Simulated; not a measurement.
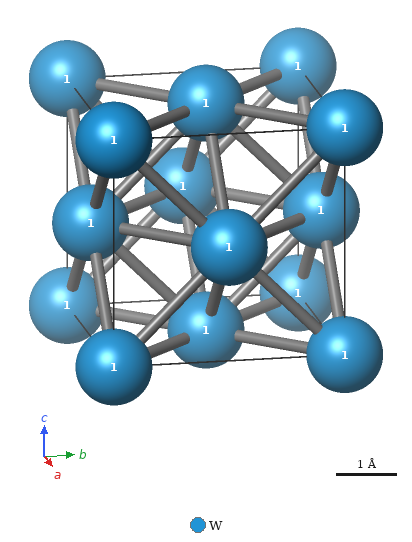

Fig. 1: The input geometry (ball-and-stick view of the cell 4 times as large as that of the calculation, set on its symmetry axes, seen slightly off an axis; atoms are numbered from 1 in the order of the input). Near neighbours in the crystal (not all of them lie inside the picture): W has 12 W at 2.78 Å.

## W: elastic-constant calculation (part 1 of 2)

W (1 atom in the cell), computed with DFT PBEsol, scalar-relativistic, plane waves, PAW, no spin polarisation.

The structure derives from an entry of the Crystallography Open Database. It belongs to a series of runs on one base structure; here: elastic constants, atoms relaxed. Figures and captions count atoms from 1; the log counts them from 0 in places.

The input
```yaml
crystal:
  lattice:
    - [0.0, 1.9641189445, 1.9641189445]
    - [1.9641189445, 0.0, 1.9641189445]
    - [1.9641189445, 1.9641189445, 0.0]
  atoms:
    - { symbol: W, position: [0.0, 0.0, 0.0] }
basis:
  ecutwfc: 420
kpoints:
  mp_grid: { grid: [20, 20, 20] }
hamiltonian:
  xc: pbesol
scf:
  occupations: { method: fermi_dirac, width: 0.15 }
output:
  forces: true
  stress: true
  eigenvalues: true
elastic:
  mode: relaxed_ion
  amplitude: 0.005
```

Launch command:
```bash
dft run input.yaml --threads 1 --pin off --max-ram 3072MiB --backend cpu --events-out ev --progress --plain --runs-dir out
```

The program's output
```
Engine: dft, x86_64-unknown-linux-gnu
Pseudopotentials: kind: paw
Pseudopotential: W, paw, valence charge 14, recommended cutoff 420 eV (normal), W.paw
Functional definition: PBEsol
  exchange = pbesol_x
  correlation = pbesol_c
Crystal: 1 atoms, lattice volume = 15.154 Å³
Basis set: ecut = 420 eV, 307 PW (Γ), exchange–correlation on 40×40×40 points (8 copies of the dense FFT grid, shifted against one another)
Bands: 11, of which v1, the nominal top of the filled ones, is band 7 counted from 1 (6 counted from 0)
Symmetry: 48 space group operations
Space group: Fm-3m (ITA 225), of the structure as read, at distance tolerance 2.5e-5 Å
k-points: 256 of 8000
Non-local potential: W, projectors of the file, l = 0: 3, l = 1: 2, l = 2: 2, l = 3: 1
PAW form: soft (Blöchl's): semilocal exchange-correlation on the pseudo side does not see the compensation charge
PAW frozen core: W, regenerated for the run's functional, and the local potential with it (the file was generated under x = pbe(κ = 0.804, μ = 0.2195149727645171), c = pbe(β = 0.06672455060314922))
PAW one-centre angular grid: W, 590 points (default); XC on 64 Gauss nodes
Initial density: superposition of atomic densities (neutral atoms: chi_scale 0, normalization atom), corrected by the library's trained network
Initial wavefunctions: pseudopotential atomic-orbital guess
Functional: x = pbesol(κ = 0.804, μ = 0.12345679012345678), c = pbesol(β = 0.046)
SCF iter   1: F=—  HF=-10256.069009 eV  |F-HF|=—  |Δ(HF+E_count)|=         —  Δρ=4.02e-3  dr2=1.81e-3  ethr=1.77e-3  ⟨swp⟩=5.0  Hψ=15164  notcnv=0
preconditioner: auto → none  [metal: Δε(μ)=0.014 eV  Ē_g=9.266 eV  σ=0.150 eV  W_gap=0.02  n_scr=0 (ndim 8)  ℏωp=23.4 eV  f_vac=0.000  D(μ)=1.10/eV (n_scr^D=14)]
SCF iter   2: F=—  HF=-10256.068161 eV  |F-HF|=—  |Δ(HF+E_count)|=   8.49e-4  Δρ=1.63e-3  dr2=1.70e-4  ethr=1.29e-5  ⟨swp⟩=1.5  Hψ=5186  notcnv=0
SCF iter   3: F=—  HF=-10256.068182 eV  |F-HF|=—  |Δ(HF+E_count)|=   2.17e-5  Δρ=4.22e-4  dr2=7.41e-6  ethr=1.21e-6  ⟨swp⟩=2.1  Hψ=3364  notcnv=0
SCF iter   4: F=—  HF=-10256.068185 eV  |F-HF|=—  |Δ(HF+E_count)|=   2.28e-6  Δρ=3.12e-5  dr2=8.00e-8  ethr=5.29e-8  ⟨swp⟩=2.0  Hψ=4212  notcnv=0
SCF iter   5: F=—  HF=-10256.068185 eV  |F-HF|=—  |Δ(HF+E_count)|=   3.33e-7  Δρ=8.68e-6  dr2=7.27e-9  ethr=5.72e-10  ⟨swp⟩=2.0  Hψ=4687  notcnv=0
SCF iter   6: F=—  HF=-10256.068185 eV  |F-HF|=—  |Δ(HF+E_count)|=   3.15e-9  Δρ=1.60e-6  dr2=2.45e-10  ethr=5.19e-11  ⟨swp⟩=2.1  Hψ=4254  notcnv=0
SCF iter   7: F=—  HF=-10256.068185 eV  |F-HF|=—  |Δ(HF+E_count)|=  1.04e-10  Δρ=1.45e-7  dr2=2.00e-12  ethr=1.75e-12  ⟨swp⟩=2.1  Hψ=4387  notcnv=0
SCF iter   8: F=-10256.068185 eV  HF=-10256.068185 eV  |F-HF|=1.82e-12  |Δ(HF+E_count)|=  1.82e-12  Δρ=7.40e-9  dr2=3.75e-15  ethr=1.00e-12  ⟨swp⟩=5.0  Hψ=9987  notcnv=0
SCF 1 converged in 8 iterations: F = -10256.068185 eV  dr2 = 3.75e-15
  greatest PAW one-centre occupation: 1.000 electrons in one spin orbital (limit 2), on the W atom at site 0 (counted from 0), in its partial waves of l = 0
Crystal: 1 atoms, lattice volume = 15.003 Å³
Basis set: ecut = 420 eV, 283 PW (Γ), exchange–correlation on 40×40×40 points (8 copies of the dense FFT grid, shifted against one another)
Symmetry: 16 space group operations
k-points: 641 of 8000
Initial density: handed on by an earlier stage of this run
Initial wavefunctions: those handed on with the density
iter 1 solved again at ethr=1.52e-6 eV; its pass at ethr=3.10e-3 eV (dr2=2.13e-4 eV) is discarded
SCF iter   1: F=—  HF=-10256.050393 eV  |F-HF|=—  |Δ(HF+E_count)|=         —  Δρ=2.10e-3  dr2=2.30e-4  ethr=1.52e-6  ⟨swp⟩=1.7  Hψ=48019  notcnv=0
preconditioner: auto → none  [metal: Δε(μ)=0.013 eV  Ē_g=9.370 eV  σ=0.150 eV  W_gap=0.02  n_scr=0 (ndim 8)  ℏωp=23.5 eV  f_vac=0.000  D(μ)=1.08/eV (n_scr^D=14)]
SCF iter   2: F=—  HF=-10256.050355 eV  |F-HF|=—  |Δ(HF+E_count)|=   3.84e-5  Δρ=9.50e-4  dr2=4.33e-5  ethr=1.52e-6  ⟨swp⟩=1.0  Hψ=7051  notcnv=0
SCF iter   3: F=—  HF=-10256.050348 eV  |F-HF|=—  |Δ(HF+E_count)|=   6.63e-6  Δρ=6.76e-5  dr2=3.04e-7  ethr=3.09e-7  ⟨swp⟩=1.0  Hψ=7051  notcnv=0
SCF iter   4: F=—  HF=-10256.050347 eV  |F-HF|=—  |Δ(HF+E_count)|=   5.68e-7  Δρ=7.79e-6  dr2=5.30e-9  ethr=2.17e-9  ⟨swp⟩=2.3  Hψ=10797  notcnv=0
SCF iter   5: F=—  HF=-10256.050347 eV  |F-HF|=—  |Δ(HF+E_count)|=   1.20e-9  Δρ=2.16e-6  dr2=1.61e-10  ethr=3.78e-11  ⟨swp⟩=2.1  Hψ=10413  notcnv=0
SCF iter   6: F=—  HF=-10256.050347 eV  |F-HF|=—  |Δ(HF+E_count)|=  6.55e-11  Δρ=1.21e-7  dr2=9.29e-13  ethr=1.15e-12  ⟨swp⟩=1.1  Hψ=7276  notcnv=0
SCF iter   7: F=-10256.050347 eV  HF=-10256.050347 eV  |F-HF|=7.28e-12  |Δ(HF+E_count)|=    0.00e0  Δρ=1.04e-8  dr2=2.78e-15  ethr=1.00e-12  ⟨swp⟩=5.0  Hψ=25072  notcnv=0
SCF 2 converged in 7 iterations: F = -10256.050347 eV  dr2 = 2.78e-15
Crystal: 1 atoms, lattice volume = 15.306 Å³
iter 1 solved again at ethr=2.98e-9 eV; its pass at ethr=3.10e-3 eV (dr2=4.17e-7 eV) is discarded
SCF iter   1: F=—  HF=-10256.084421 eV  |F-HF|=—  |Δ(HF+E_count)|=         —  Δρ=1.80e-4  dr2=3.95e-7  ethr=2.98e-9  ⟨swp⟩=2.1  Hψ=45730  notcnv=0
preconditioner: auto → none  [metal: Δε(μ)=0.004 eV  Ē_g=9.182 eV  σ=0.150 eV  W_gap=0.01  n_scr=0 (ndim 8)  ℏωp=23.2 eV  f_vac=0.000  D(μ)=1.11/eV (n_scr^D=14)]
SCF iter   2: F=—  HF=-10256.084420 eV  |F-HF|=—  |Δ(HF+E_count)|=   6.58e-7  Δρ=8.87e-5  dr2=6.45e-8  ethr=2.82e-9  ⟨swp⟩=2.0  Hψ=8739  notcnv=0
SCF iter   3: F=—  HF=-10256.084420 eV  |F-HF|=—  |Δ(HF+E_count)|=   1.87e-7  Δρ=1.50e-5  dr2=2.25e-9  ethr=4.61e-10  ⟨swp⟩=1.0  Hψ=7051  notcnv=0
SCF iter   4: F=—  HF=-10256.084420 eV  |F-HF|=—  |Δ(HF+E_count)|=   5.27e-9  Δρ=1.08e-6  dr2=1.82e-11  ethr=1.61e-11  ⟨swp⟩=2.2  Hψ=10312  notcnv=0
SCF iter   5: F=—  HF=-10256.084420 eV  |F-HF|=—  |Δ(HF+E_count)|=  3.09e-11  Δρ=8.22e-8  dr2=2.77e-13  ethr=1.30e-13 (applied; sched 1.00e-12)  ⟨swp⟩=2.5  Hψ=10528  notcnv=0
SCF iter   6: F=-10256.084420 eV  HF=-10256.084420 eV  |F-HF|=3.64e-12  |Δ(HF+E_count)|=    0.00e0  Δρ=1.13e-8  dr2=2.68e-15  ethr=1.00e-12  ⟨swp⟩=4.1  Hψ=20906  notcnv=0
SCF 3 converged in 6 iterations: F = -10256.084420 eV  dr2 = 2.68e-15
Crystal: 1 atoms, lattice volume = 15.230 Å³
SCF iter   1: F=—  HF=-10256.076504 eV  |F-HF|=—  |Δ(HF+E_count)|=         —  Δρ=2.09e-5  dr2=1.71e-9  ethr=1.00e-12  ⟨swp⟩=8.7  Hψ=55755  notcnv=0
preconditioner: auto → none  [metal: Δε(μ)=0.003 eV  Ē_g=9.230 eV  σ=0.150 eV  W_gap=0.01  n_scr=0 (ndim 8)  ℏωp=23.3 eV  f_vac=0.000  D(μ)=1.10/eV (n_scr^D=14)]
SCF iter   2: F=—  HF=-10256.076504 eV  |F-HF|=—  |Δ(HF+E_count)|=   8.66e-9  Δρ=1.04e-5  dr2=3.94e-10  ethr=1.00e-12  ⟨swp⟩=1.1  Hψ=12470  notcnv=0
SCF iter   3: F=—  HF=-10256.076504 eV  |F-HF|=—  |Δ(HF+E_count)|=   2.91e-9  Δρ=3.38e-7  dr2=1.12e-12  ethr=1.00e-12  ⟨swp⟩=1.1  Hψ=7213  notcnv=0
SCF iter   4: F=-10256.076504 eV  HF=-10256.076504 eV  |F-HF|=3.64e-12  |Δ(HF+E_count)|=  5.46e-12  Δρ=3.17e-8  dr2=3.18e-14  ethr=1.00e-12  ⟨swp⟩=5.0  Hψ=25251  notcnv=0
SCF 4 converged in 4 iterations: F = -10256.076504 eV  dr2 = 3.18e-14
Crystal: 1 atoms, lattice volume = 15.078 Å³
SCF iter   1: F=—  HF=-10256.059466 eV  |F-HF|=—  |Δ(HF+E_count)|=         —  Δρ=4.68e-5  dr2=7.12e-9  ethr=1.00e-12  ⟨swp⟩=9.2  Hψ=57174  notcnv=0
preconditioner: auto → none  [metal: Δε(μ)=0.008 eV  Ē_g=9.325 eV  σ=0.150 eV  W_gap=0.01  n_scr=0 (ndim 8)  ℏωp=23.4 eV  f_vac=0.000  D(μ)=1.09/eV (n_scr^D=14)]
SCF iter   2: F=—  HF=-10256.059466 eV  |F-HF|=—  |Δ(HF+E_count)|=   3.05e-8  Δρ=2.34e-5  dr2=1.75e-9  ethr=1.00e-12  ⟨swp⟩=2.1  Hψ=14654  notcnv=0
SCF iter   3: F=—  HF=-10256.059466 eV  |F-HF|=—  |Δ(HF+E_count)|=   1.02e-8  Δρ=2.16e-7  dr2=1.75e-12  ethr=1.00e-12  ⟨swp⟩=1.7  Hψ=8853  notcnv=0
SCF iter   4: F=-10256.059466 eV  HF=-10256.059466 eV  |F-HF|=7.28e-12  |Δ(HF+E_count)|=  1.09e-11  Δρ=2.42e-8  dr2=2.74e-14  ethr=1.00e-12  ⟨swp⟩=5.0  Hψ=25470  notcnv=0
SCF 5 converged in 4 iterations: F = -10256.059466 eV  dr2 = 2.74e-14
Basis set: ecut = 420 eV, 295 PW (Γ), exchange–correlation on 40×40×40 points (8 copies of the dense FFT grid, shifted against one another)
Symmetry: 8 space group operations
k-points: 1166 of 8000
iter 1 solved again at ethr=2.99e-6 eV; its pass at ethr=3.10e-3 eV (dr2=4.19e-4 eV) is discarded
SCF iter   1: F=—  HF=-10256.068584 eV  |F-HF|=—  |Δ(HF+E_count)|=         —  Δρ=2.29e-3  dr2=4.29e-4  ethr=2.99e-6  ⟨swp⟩=1.5  Hψ=85722  notcnv=0
preconditioner: auto → none  [metal: Δε(μ)=0.004 eV  Ē_g=9.274 eV  σ=0.150 eV  W_gap=0.01  n_scr=0 (ndim 8)  ℏωp=23.4 eV  f_vac=0.000  D(μ)=1.09/eV (n_scr^D=14)]
SCF iter   2: F=—  HF=-10256.068456 eV  |F-HF|=—  |Δ(HF+E_count)|=   1.29e-4  Δρ=9.25e-4  dr2=4.35e-5  ethr=2.99e-6  ⟨swp⟩=1.0  Hψ=12843  notcnv=0
SCF iter   3: F=—  HF=-10256.068444 eV  |F-HF|=—  |Δ(HF+E_count)|=   1.19e-5  Δρ=1.83e-4  dr2=1.49e-6  ethr=3.11e-7  ⟨swp⟩=1.0  Hψ=12826  notcnv=0
SCF iter   4: F=—  HF=-10256.068444 eV  |F-HF|=—  |Δ(HF+E_count)|=   1.15e-7  Δρ=7.59e-6  dr2=6.93e-9  ethr=1.06e-8  ⟨swp⟩=1.1  Hψ=12928  notcnv=0
SCF iter   5: F=—  HF=-10256.068444 eV  |F-HF|=—  |Δ(HF+E_count)|=   1.67e-9  Δρ=1.44e-6  dr2=2.89e-10  ethr=4.95e-11  ⟨swp⟩=2.2  Hψ=17982  notcnv=0
SCF iter   6: F=—  HF=-10256.068444 eV  |F-HF|=—  |Δ(HF+E_count)|=  1.04e-10  Δρ=4.56e-7  dr2=2.53e-11  ethr=2.07e-12  ⟨swp⟩=2.4  Hψ=19699  notcnv=0
SCF iter   7: F=—  HF=-10256.068444 eV  |F-HF|=—  |Δ(HF+E_count)|=  1.09e-11  Δρ=9.30e-8  dr2=4.18e-13  ethr=1.81e-13 (applied; sched 1.00e-12)  ⟨swp⟩=2.2  Hψ=18787  notcnv=0
SCF iter   8: F=-10256.068444 eV  HF=-10256.068444 eV  |F-HF|=7.28e-12  |Δ(HF+E_count)|=    0.00e0  Δρ=6.21e-9  dr2=4.03e-15  ethr=1.00e-12  ⟨swp⟩=4.3  Hψ=39035  notcnv=0
SCF 6 converged in 8 iterations: F = -10256.068444 eV  dr2 = 4.03e-15
iter 1 solved again at ethr=4.86e-9 eV; its pass at ethr=3.10e-3 eV (dr2=6.81e-7 eV) is discarded
SCF iter   1: F=—  HF=-10256.068445 eV  |F-HF|=—  |Δ(HF+E_count)|=         —  Δρ=1.32e-4  dr2=6.99e-7  ethr=4.86e-9  ⟨swp⟩=2.3  Hψ=82183  notcnv=0
preconditioner: auto → none  [metal: Δε(μ)=0.003 eV  Ē_g=9.274 eV  σ=0.150 eV  W_gap=0.01  n_scr=0 (ndim 8)  ℏωp=23.4 eV  f_vac=0.000  D(μ)=1.09/eV (n_scr^D=14)]
SCF iter   2: F=—  HF=-10256.068444 eV  |F-HF|=—  |Δ(HF+E_count)|=   1.16e-6  Δρ=6.12e-5  dr2=9.15e-8  ethr=4.86e-9  ⟨swp⟩=2.0  Hψ=16319  notcnv=0
SCF iter   3: F=—  HF=-10256.068444 eV  |F-HF|=—  |Δ(HF+E_count)|=   2.33e-8  Δρ=1.13e-5  dr2=2.21e-9  ethr=6.54e-10  ⟨swp⟩=1.0  Hψ=12826  notcnv=0
SCF iter   4: F=—  HF=-10256.068444 eV  |F-HF|=—  |Δ(HF+E_count)|=   1.25e-9  Δρ=1.64e-6  dr2=2.88e-11  ethr=1.58e-11  ⟨swp⟩=2.6  Hψ=19849  notcnv=0
SCF iter   5: F=—  HF=-10256.068444 eV  |F-HF|=—  |Δ(HF+E_count)|=  4.55e-11  Δρ=2.43e-7  dr2=6.91e-13  ethr=2.06e-13 (applied; sched 1.00e-12)  ⟨swp⟩=2.1  Hψ=19103  notcnv=0
SCF iter   6: F=-10256.068444 eV  HF=-10256.068444 eV  |F-HF|=0.00e0  |Δ(HF+E_count)|=  1.82e-12  Δρ=6.10e-9  dr2=2.23e-15  ethr=1.00e-12  ⟨swp⟩=4.1  Hψ=38617  notcnv=0
SCF 7 converged in 6 iterations: F = -10256.068444 eV  dr2 = 2.23e-15
```

The PBEsol elastic-constant run behind this took 96 s on one thread of Intel Xeon Platinum 8259CL (Skylake/Cascade Lake), with a peak memory of 0.55 GiB. The host was shared with other jobs. The program was a development build.
